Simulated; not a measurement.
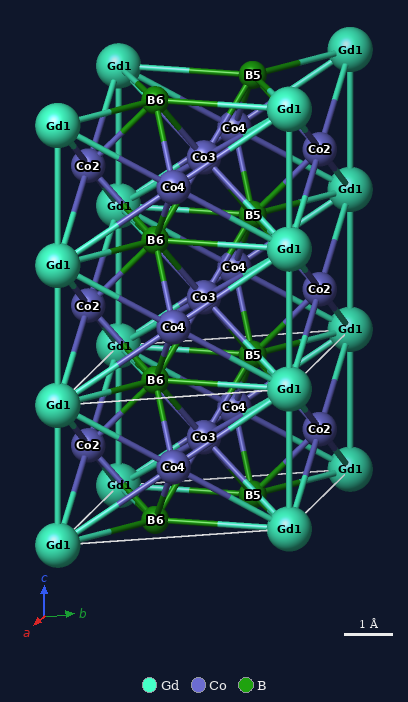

*The input geometry (ball-and-stick view of the cell of the calculation, repeated 1 × 1 × 3, seen slightly off an axis; atoms are numbered from 1 in the order of the input).*

**Single-point calculation, with input and output: GdCo3B2**

The run: single-point calculation of GdCo3B2 (P6/mmm, 6 atoms in the cell). Method and program: DFT PBE+U, scalar-relativistic, plane waves, PAW, Ueff = 6 eV on Gd f, spin-polarised.

The structure derives from an entry of the Crystallography Open Database. It belongs to a series of runs on one base structure; here: start for the hybrid run. Figures and captions count atoms from 1; the log counts them from 0 in places.

## The input
```yaml
crystal:
  lattice:
    - [5.0233830113, 0.0, 0.0]
    - [-2.5116915056, 4.3503773007, 0.0]
    - [0.0, 0.0, 3.0293129408]
  atoms:
    - { symbol: Gd, position: [0.0, 0.0, 0.0], spin: 7.76 }
    - { symbol: Co, position: [0.5, 0.0, 0.5], spin: -0.08 }
    - { symbol: Co, position: [0.5, 0.5, 0.5], spin: -0.08 }
    - { symbol: Co, position: [0.0, 0.5, 0.5], spin: -0.08 }
    - { symbol: B, position: [0.3333333333, 0.6666666667, 0.0] }
    - { symbol: B, position: [0.6666666667, 0.3333333333, 0.0] }
basis:
  ecutwfc: 420
  ecutrho_ratio: 4
kpoints:
  mp_grid: { grid: [6, 6, 8] }
hamiltonian:
  xc: pbe
  hubbard: { sites: [{ species: Gd, l: f, u_eff: 6.0 }] }
scf:
  occupations: { method: gaussian, width: 0.05 }
  lower_state_search: "off"
output:
  forces: true
  stress: true
  eigenvalues: true
  populations: true
  hubbard: { sites: [{ species: Gd, l: f }] }
magnetization:
  spin_polarized: true
checkpoint:
  read: start.run
  write: ck
  compress: false
  write_wavefunctions: false
  write_every: 100000
```

Run on 4 threads of AMD EPYC (Zen 3), 64 GiB of memory available, shared host.

Launch command:
```bash
dft run input.yaml --threads 4 --pin off --max-ram 8192MiB --backend cpu --events-out ev --progress --plain --runs-dir out
```

## What the program printed
```
Warning: checkpoint.read: spin seed differs: saved 300d4c2fa98f…, current 6b2d519a798a…; the loaded state replaces the seed-built initial guess (but the starting_ns of a DFT+U solve that opens without the state's occupation matrices), so the run may converge into the producing seed's basin, or, where the symmetry group that follows from this deck's starting moments and starting_ns does not hold the saved magnetisation, lose that magnetisation at its first build. Where atoms have moved since the state was saved, this difference can also decide whether moments are moved with them. A self-consistent run of this deck without the state starts from its starting moments and, under a DFT+U term, its starting_ns
Gd: projections on atomic orbitals take those of the free atom [Kr 4d10] 4f7 5s2 5p6 5d1 6s2, of charge +0.00 (hamiltonian.pseudopotentials.projection_atoms); the dataset's partial waves leave at most 2.5e-4 of an orbital's norm unspanned inside its sphere
Co: projections on atomic orbitals take those of the free atom [Ne] 3s2 3p6 3d7 4s2, of charge +0.00 (hamiltonian.pseudopotentials.projection_atoms); the dataset's partial waves leave at most 1.4e-6 of an orbital's norm unspanned inside its sphere
B: projections on atomic orbitals take those of the free atom [He] 2s2 2p1, of charge +0.00 (hamiltonian.pseudopotentials.projection_atoms); the dataset's partial waves leave at most 3.0e-9 of an orbital's norm unspanned inside its sphere
Engine: dft, x86_64-unknown-linux-gnu
Pseudopotentials: kind: paw
Pseudopotential: Gd, paw, valence charge 18, recommended cutoff 420 eV (normal), Gd.paw
Pseudopotential: Co, paw, valence charge 17, recommended cutoff 420 eV (normal), Co.paw
Pseudopotential: B, paw, valence charge 3, recommended cutoff 420 eV (normal), B.paw
Functional definition: PBE
  parameter kappa = 0.804
  parameter beta = 0.06672455060314922
  exchange = pbe_x(kappa = kappa, mu = beta*pi^2/3)
  correlation = pbe_c(beta = beta)
Crystal: 6 atoms, lattice volume = 66.201 Å³
Basis set: ecut = 420 eV, 1301 PW (Γ), exchange–correlation on 72×72×48 points (8 copies of the dense FFT grid, shifted against one another)
Bands: 50, of which v1, the nominal top of the filled ones, is band 38 counted from 1 (37 counted from 0)
Symmetry: 24 space group operations
Space group: P6/mmm (ITA 191), of the structure as read, at distance tolerance 4.0e-5 Å
Magnetic group: BNS 191.233 (UNI 1463), of the structure as read, at distance tolerance 4.0e-5 Å
k-points: 35 of 288
Non-local potential: Gd, projectors of the file, l = 0: 3, l = 1: 2, l = 2: 2, l = 3: 3
Non-local potential: Co, projectors of the file, l = 0: 3, l = 1: 2, l = 2: 3, l = 3: 1
Non-local potential: B, projectors of the file, l = 0: 2, l = 1: 2, l = 2: 1
PAW form: soft (Blöchl's): semilocal exchange-correlation on the pseudo side does not see the compensation charge
PAW one-centre angular grid: Gd, 590 points (default); XC on 64 Gauss nodes
PAW one-centre angular grid: Co, 590 points (default); XC on 64 Gauss nodes
PAW one-centre angular grid: B, 110 points (default); XC on 64 Gauss nodes
Initial density: read from a saved state, or passed on in memory by an earlier SCF of this step, an earlier step, the calling program or the single point that the run made first
Stability of the state it starts from, as read at its close in the collinear treatment: not read, because at the end of the SCF the Hubbard occupations were still held fixed (held_rows); its run was given moments
Starting moments: Σ|m| = 8 μB on 4 of 6 sites; this step starts from the density that it was given
Initial wavefunctions: pseudopotential atomic-orbital guess
Functional: x = pbe(κ = 0.804, μ = 0.2195149727645171), c = pbe(β = 0.06672455060314922)
iter 1 solved again at ethr=7.71e-6 eV; its pass at ethr=3.10e-3 eV (dr2=5.78e-3 eV) is discarded
SCF iter   1: F=—  HF=-25025.055106 eV  |F-HF|=—  |Δ(HF+E_count)|=         —  Δρ=3.60e-3 (↑3.60e-3 ↓1.35e-3)  dr2=6.04e-3  dr2_m=2.32e-3  M=6.912 μB ∫|m|=7.527 μB  β_m=0.30  ethr=7.71e-6  ⟨swp⟩=2.2  Hψ=20033  notcnv=0
preconditioner: auto → Kerker (q_TF=auto, 2.786 Å⁻¹)  [metal: Δε(μ)=0.019 eV  Ē_g=9.261 eV  σ=0.050 eV  W_gap=0.21  n_scr=26 (ndim 8)  ℏωp=31.9 eV  f_vac=0.000  D(μ)=4.32/eV (n_scr^D=44)]
spin=Collinear: Kerker preconditioning applied to the charge; magnetization (m = ρ↑ − ρ↓) channel mixes plain (no charge-response kernel on spin).
SCF iter   2: F=—  HF=-25025.054843 eV  |F-HF|=—  |Δ(HF+E_count)|=   2.63e-4  Δρ=2.40e-3 (↑1.25e-3 ↓2.40e-3)  dr2=9.97e-4  dr2_m=1.68e-3  M=6.903 μB ∫|m|=7.534 μB  β_m=0.36  ethr=7.71e-6  ⟨swp⟩=2.0  Hψ=4477  notcnv=0
SCF iter   3: F=—  HF=-25025.054925 eV  |F-HF|=—  |Δ(HF+E_count)|=   8.13e-5  Δρ=2.00e-3 (↑2.00e-3 ↓1.03e-3)  dr2=8.10e-4  dr2_m=1.26e-3  M=6.891 μB ∫|m|=7.545 μB  β_m=0.19  ethr=1.33e-6  ⟨swp⟩=2.0  Hψ=4518  notcnv=0
SCF iter   4: F=—  HF=-25025.055053 eV  |F-HF|=—  |Δ(HF+E_count)|=   1.29e-4  Δρ=1.23e-3 (↑1.01e-3 ↓1.23e-3)  dr2=6.89e-5  dr2_m=7.37e-4  M=6.877 μB ∫|m|=7.559 μB  β_m=0.20  ethr=1.08e-6  ⟨swp⟩=1.6  Hψ=3841  notcnv=0
SCF iter   5: F=—  HF=-25025.055209 eV  |F-HF|=—  |Δ(HF+E_count)|=   1.56e-4  Δρ=8.02e-4 (↑6.52e-4 ↓8.02e-4)  dr2=1.76e-5  dr2_m=3.17e-4  M=6.861 μB ∫|m|=7.576 μB  β_m=0.48  ethr=9.19e-8  ⟨swp⟩=2.0  Hψ=5014  notcnv=0
SCF iter   6: F=—  HF=-25025.055351 eV  |F-HF|=—  |Δ(HF+E_count)|=   1.42e-4  Δρ=2.20e-4 (↑2.20e-4 ↓1.12e-4)  dr2=4.17e-5  dr2_m=3.92e-6  M=6.832 μB ∫|m|=7.613 μB  β_m=0.74  ethr=2.35e-8  ⟨swp⟩=2.5  Hψ=6308  notcnv=0
SCF iter   7: F=—  HF=-25025.055358 eV  |F-HF|=—  |Δ(HF+E_count)|=   6.40e-6  Δρ=1.55e-4 (↑1.55e-4 ↓9.07e-5)  dr2=2.88e-5  dr2_m=9.70e-7  M=6.830 μB ∫|m|=7.617 μB  β_m=0.87  ethr=2.35e-8  ⟨swp⟩=2.0  Hψ=4098  notcnv=0
SCF iter   8: F=—  HF=-25025.055357 eV  |F-HF|=—  |Δ(HF+E_count)|=   9.71e-7  Δρ=1.90e-5 (↑1.29e-5 ↓1.90e-5)  dr2=2.84e-7  dr2_m=4.44e-8  M=6.829 μB ∫|m|=7.620 μB  β_m=0.93  ethr=2.35e-8  ⟨swp⟩=1.6  Hψ=3981  notcnv=0
SCF iter   9: F=—  HF=-25025.055357 eV  |F-HF|=—  |Δ(HF+E_count)|=   1.69e-7  Δρ=2.11e-5 (↑1.76e-5 ↓2.11e-5)  dr2=6.08e-7  dr2_m=1.62e-8  M=6.829 μB ∫|m|=7.620 μB  β_m=0.93  ethr=1.33e-10  ⟨swp⟩=5.9  Hψ=13700  notcnv=0
SCF iter  10: F=-25025.055357 eV  HF=-25025.055357 eV  |F-HF|=8.52e-9  |Δ(HF+E_count)|=   4.84e-8  Δρ=3.87e-6 (↑3.87e-6 ↓1.75e-6)  dr2=6.15e-9  dr2_m=2.81e-9  M=6.829 μB ∫|m|=7.620 μB  ethr=1.33e-10  ⟨swp⟩=3.3  Hψ=13750  notcnv=0
SCF 1 converged in 10 iterations: F = -25025.055357 eV  dr2 = 6.15e-9
  greatest PAW one-centre occupation: 1.000 electrons in one spin orbital (limit 2), on the Co atom at site 3 (counted from 0), in its partial waves of l = 0
```

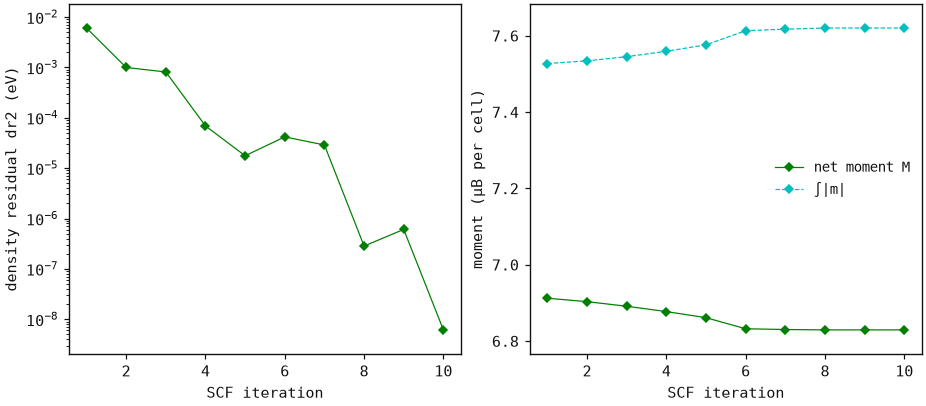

*Convergence of the self-consistent field: density residual dr2 and magnetic moment against the SCF iteration.*

The residual falls unevenly and jumps up by a factor of two or more 2 times on the way down. The net moment stays at 6.8 μB per cell.

```
SCF converged after 10 iterations
Magnetization: 6.8290 μB (40.9145 up, 34.0855 down)
Absolute magnetization: 7.6200 μB (∫|ρ↑−ρ↓|, with the PAW one-centre terms)
Spin contamination: 0.2236 ħ² per cell (⟨S²⟩ above its minimum at these occupations)
Per-site moments (μB) at R_I (Å): [(7.054217490540344, 1.1963537576959336), (-0.1198471854862887, 0.8649770879268243), (-0.1198471854862888, 0.8649770879268245), (-0.11984718548628889, 0.8649770879268243), (-0.007616737880148107, 0.8649770879268243), (-0.007616737880148174, 0.8649770879268243)]
Free energy (F): -25025.055357 eV
Harris-Foulkes:  -25025.055357 eV  (|F-HF|=8.52e-9)
Internal energy: -25025.050675 eV  (E = F + TS)
E sigma→0 (E₀):  -25025.053016 eV
Entropy (-TS):   -0.004682 eV (-0.780 meV/atom)
Fermi energy:    17.456838 eV
--- Per-component energies (eV) ---
  E_band       = -663.026538
  E_kinetic    = 1874.995926
  E_local      = -11248.210283  (includes V_loc(G=0)·N_el)
  E_nonlocal   = 1665.059029
  E_hartree    = 4795.467079
  E_xc         = -781.089549
  E_vxc        = -953.658046  (∫ρ·V_xc dr)
  E_hubbard    = 0.141351  (on-site DFT+U / exact-exchange correction)
  E_vhub       = -20.815017  (the Hubbard potential's part of the band-sum identity)
  E_paw        = -11148.380838  (= ΣΔE_a)
  E_vpaw       = -1571.338544  (= ΣTr[D̂ρ^β])
  E_aug_tail   = 0.000184  (compensation charges beyond the density's cutoff)
  E_ewald      = -10183.033573
  E_smearing   = -0.004682  (= −TS)
  E_closure    = -0.000000  (closes the sum)
  Σ components = -25025.055357   (vs F -25025.055357, Δ=0.00e0)
--- Forces (eV/Å), atoms counted from 1 ---
  atom   1  Gd     0.00000000    -0.00000000     0.00000000
  atom   2  Co     0.00000000    -0.00000000     0.00000000
  atom   3  Co     0.00000000     0.00000000     0.00000000
  atom   4  Co     0.00000000    -0.00000000     0.00000000
  atom   5  B      0.00000000     0.00000000     0.00000000
  atom   6  B     -0.00000000    -0.00000000     0.00000000
  max |Σ_I F_I| component: 5.55e-17 eV/Å
--- Stress (GPa, compression-positive) ---
        0.296240      -0.000000       0.000000
        0.000000       0.296240       0.000000
        0.000000       0.000000      -0.246123
  P = ⅓ Tr σ = 0.1155 GPa (1.155 kbar)
--- Band table (eV; the first three rows and the last of 70) ---
  k-point 0 ↑: bands = ["-77.1768", "-77.1514", "-77.1514", "-40.7797", "-40.5962", "-40.5962", "-40.5098", "-40.4841", "-40.4841", "-40.2282", "-40.2282", "-40.1579", "-26.9544", "-4.4097", "-4.4097", "-3.7331", "6.7349", "10.2954", "10.3139", "10.3139", "10.5098", "10.5098", "10.5157", "10.5235", "11.8112", "11.8368", "11.8368", "13.4175", "13.6909", "14.0762", "15.1263", "15.1263", "15.8160", "15.8160", "16.8062", "16.8062", "16.9503", "16.9503", "17.1918", "17.1918", "17.2125", "18.0721", "18.4388", "18.8721", "19.0924", "19.0924", "23.6781", "23.6781", "24.7856", "24.7856"]
  k-point 1 ↑: bands = ["-77.1766", "-77.1513", "-77.1513", "-40.7794", "-40.5959", "-40.5959", "-40.5131", "-40.4872", "-40.4872", "-40.2279", "-40.2279", "-40.1577", "-26.9304", "-4.3784", "-4.3784", "-4.0063", "6.9834", "10.2785", "10.3390", "10.3390", "10.4675", "10.4880", "10.4880", "10.5229", "11.6290", "12.0975", "12.0975", "13.6981", "13.8234", "14.0741", "15.1805", "15.1805", "15.4167", "15.4167", "16.7736", "16.7736", "16.8435", "16.8435", "17.1595", "17.5541", "17.5541", "18.0737", "18.2071", "18.9696", "18.9696", "19.2841", "22.4812", "22.4812", "24.5259", "24.7365"]
  k-point 2 ↑: bands = ["-77.1763", "-77.1510", "-77.1510", "-40.7786", "-40.5952", "-40.5952", "-40.5211", "-40.4946", "-40.4946", "-40.2272", "-40.2272", "-40.1572", "-26.8716", "-4.6203", "-4.3023", "-4.3023", "7.6938", "10.2277", "10.3766", "10.4032", "10.4032", "10.4435", "10.4435", "10.5215", "11.3329", "12.8295", "12.8295", "13.0963", "14.2627", "14.7156", "14.7994", "14.7994", "15.2970", "15.2970", "16.5990", "16.5990", "16.9373", "16.9373", "17.0353", "17.4417", "17.4417", "17.5060", "18.0777", "18.5545", "18.5545", "21.0779", "22.0766", "22.0766", "23.0081", "24.6079"]
  k-point 34 ↓: bands = ["-77.3068", "-77.3068", "-77.2942", "-40.8276", "-40.8276", "-40.7305", "-40.6453", "-40.6453", "-40.6318", "-40.3861", "-40.3455", "-40.3455", "-23.6661", "-3.2624", "-1.9585", "-1.9585", "10.5202", "10.5202", "12.0323", "12.0323", "13.2091", "14.6258", "14.6258", "14.6746", "14.6746", "15.1239", "15.3184", "16.5097", "16.5097", "16.5862", "16.5862", "16.6811", "16.9557", "16.9557", "17.0807", "17.5471", "19.4291", "20.7925", "20.7925", "21.5483", "21.5673", "21.5860", "21.5860", "21.8339", "21.8655", "21.8655", "21.9233", "21.9233", "23.6211", "24.5386"]
Occupation matrices written to [file]
--- Löwdin populations: 6 sites ---
  site symbol       q [e]    m [muB]
     0     Gd     17.9105     7.2163
     1     Co     16.4065    -0.1219
     2     Co     16.4065    -0.1219
     3     Co     16.4065    -0.1219
     4      B      3.7617    -0.0133
     5      B      3.7617    -0.0133
  spilling = 0.004622 (of n_electrons = 75.000000)
--- Occupation matrices: 1 shell (run DFT+U table (all-electron-ortho-atomic); ε = 1.94e-3) ---
  Gd0 f_4F: site group D6h (6/mmm)
  Gd0 f_4F up     Tr n = 6.9926  λ = 0.998 0.999 0.999 0.999 0.999 0.999 0.999  [7× z3 0.14 E1u(0.29)]
  Gd0 f_4F dn     Tr n = 0.0400  λ = 0.004 0.005 0.005 0.005 0.007 0.007 0.007  [7× z3 0.14 E1u(0.29)]
  Tr n, λ and their labels are of the run-group-symmetrised matrices; stabiliser: 24 of 48 elements of G0×{1,Θ} (closed), max defect 4.2e-15 at τ = 4.1e-4
```

## File populations.tsv
```
# site	symbol	l	j	q_up	q_dn
# orbitals = lowdin
# n_electrons = 75.000000
# spilling = 0.004622
# projection_atom_Gd: [Kr 4d10] 4f7 5s2 5p6 5d1 6s2
# projection_atom_Co: [Ne] 3s2 3p6 3d7 4s2
# projection_atom_B: [He] 2s2 2p1
0	Gd	0_5S	-	0.971450	0.973766
0	Gd	0_6S	-	0.280817	0.256302
0	Gd	1_5P	-	2.978722	2.965725
0	Gd	2_5D	-	1.337357	1.104286
0	Gd	3_4F	-	6.995094	0.047024
1	Co	0_3S	-	0.982447	0.982249
1	Co	0_4S	-	0.259576	0.259936
1	Co	1_3P	-	2.994790	2.994542
1	Co	2_3D	-	3.905503	4.027459
2	Co	0_3S	-	0.982447	0.982249
2	Co	0_4S	-	0.259576	0.259936
2	Co	1_3P	-	2.994790	2.994542
2	Co	2_3D	-	3.905503	4.027459
3	Co	0_3S	-	0.982447	0.982249
3	Co	0_4S	-	0.259576	0.259936
3	Co	1_3P	-	2.994790	2.994542
3	Co	2_3D	-	3.905503	4.027459
4	B	0_2S	-	0.556368	0.560930
4	B	1_2P	-	1.317791	1.326560
5	B	0_2S	-	0.556368	0.560930
5	B	1_2P	-	1.317791	1.326560
```

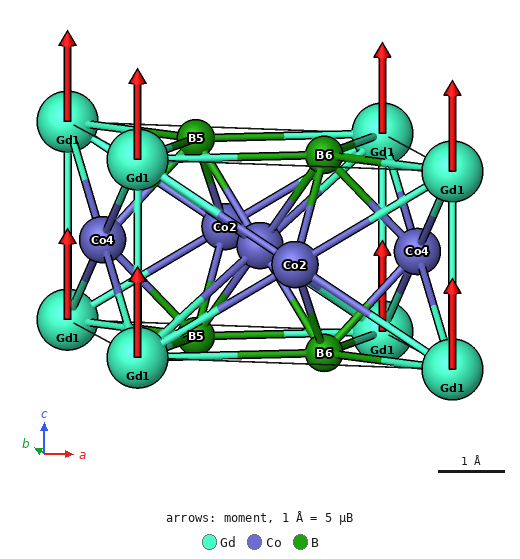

*Magnetic moments of the sites as red arrows (ball-and-stick view of the cell of the calculation, seen slightly off an axis; atoms are numbered from 1 in the order of the input); small moments hardly show. The run is collinear, so the axis drawn is arbitrary.*

Site moments: Gd1 (7.05 μB); all 3 Co atoms (−0.12 μB). They are counted near the atoms and needn't add up to the moment of the cell.

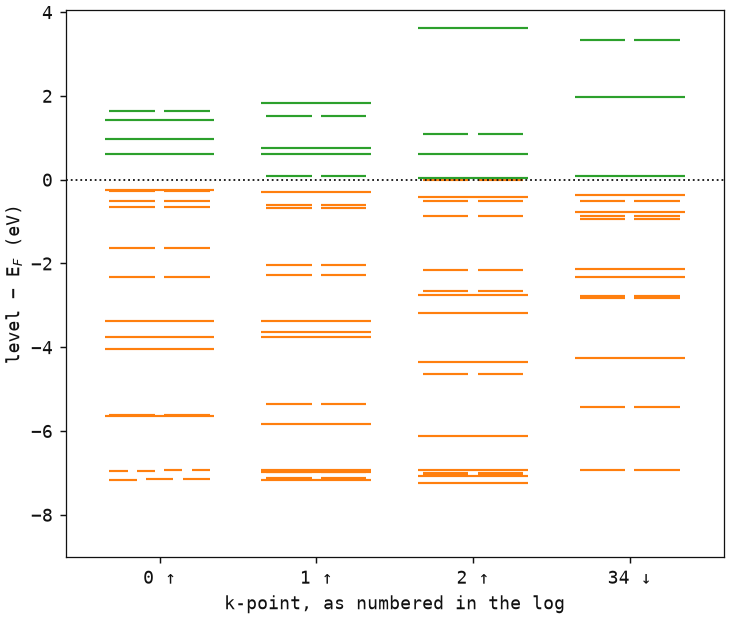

*Kohn–Sham levels near the Fermi level (dotted) at the few k-points that the log prints; levels within 0.02 eV of each other stand side by side.*

The system is metallic on the full mesh.

## Key numbers

- outcome: converged
- space group (tolerance 0.01 Å): P6/mmm (191)
- electrons treated: 75
- free energy: −25025.0554 eV
- Fermi energy: 17.457 eV
- gap on the k-point mesh: none (metallic)
- net moment of the cell: 6.83 μB
- integrated absolute moment: 7.62 μB
- pressure: 0.12 GPa
- largest force (length of the vector): under 0.001 eV/Å
- wall time: 5.3 s (CPU time 19 s)
- peak memory: 0.67 GiB

## Notes

DFT+U on an f shell has many self-consistent states, and spin–orbit coupling is left out here.
